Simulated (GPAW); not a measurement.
# Bands of PbSe along high-symmetry lines

Clausthalite (PbSe) (space group Fm3̄m, No. 225); a = 6.121 Å. The bands below were calculated in GPAW with the PBE functional (a plane-wave cutoff of 450 eV). Dots are the computed points. Zero is the top of the valence band.

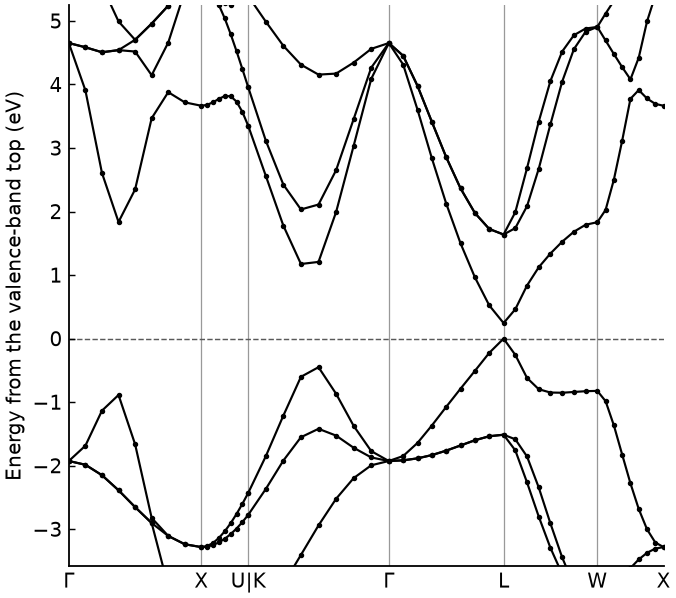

Both band edges lie at L on this path. The gap is 0.24 eV and direct on this path, to within 0.01 eV. Spin–orbit coupling is left out; with Pb in the crystal it would split and shift some of these bands, gaps included.

```
point  highest filled (eV)  lowest empty (eV)  difference (eV)
    Γ                −1.93               4.65             6.58
    X                −3.28               3.67             6.95
    U                −2.43               3.35             5.78
    K                −2.43               3.35             5.78
    L                 0.00               0.24             0.24
    W                −0.82               1.83             2.65
```

Measured cost of this study's runs, whether or not they are used above (GPAW, PBE, PbSe, 2 atoms, cutoff 450 eV), all on 4 MPI ranks of AMD EPYC 9R14 (Zen 4), shared host:

| run | k-mesh | wall time |
| --- | --- | --- |
| SCF | 6×6×6 | 4.8 s |
| bands | – | 6.7 s |

Each time is that of one step. Some steps read the files of earlier runs, which need not all be listed here.
